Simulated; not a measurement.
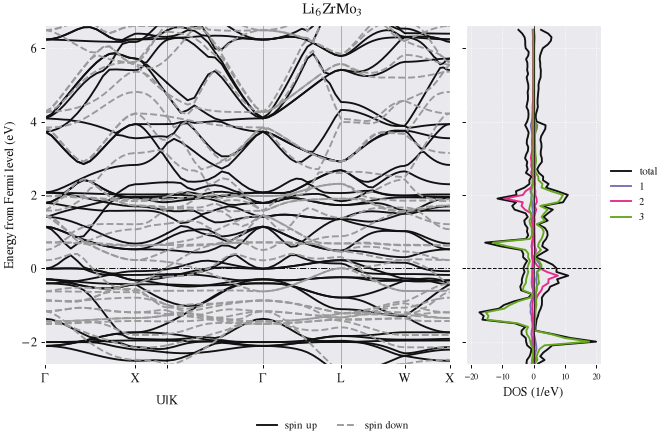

Band structure and density of states. Energies are counted from the Fermi level. The partial curves are projected on Löwdin-orthogonalised atomic shells; they sum to less than the total at higher energies, where shells without a projector contribute. Spin-down states are drawn negative.

Calculation on Li₆ZrMo₃, space group Fm-3m, 10 atoms in the cell.

Level of theory: DFT PBE, scalar-relativistic, plane waves, PAW, spin-polarised, 8×8×8 k mesh, 420 eV cutoff, Gaussian smearing of 0.1 eV.

> Assign each number in the legend. The candidates: Li 2s, Mo 4d, Zr 4d.

1 is Li 2s; 2 is Zr 4d; 3 is Mo 4d.

> Does this material conduct, going by its bands?

A metal: bands cross the Fermi level along this path.

The structure is an invented one, so it need not be a known or stable phase.

The run behind this (10 atoms in its input, 2 SCF iterations) took 3.2 min (wall time) on one thread of Arm Neoverse V2, with a peak memory of 1.2 GiB. The host was shared, so the time is rough. The program was a development build.
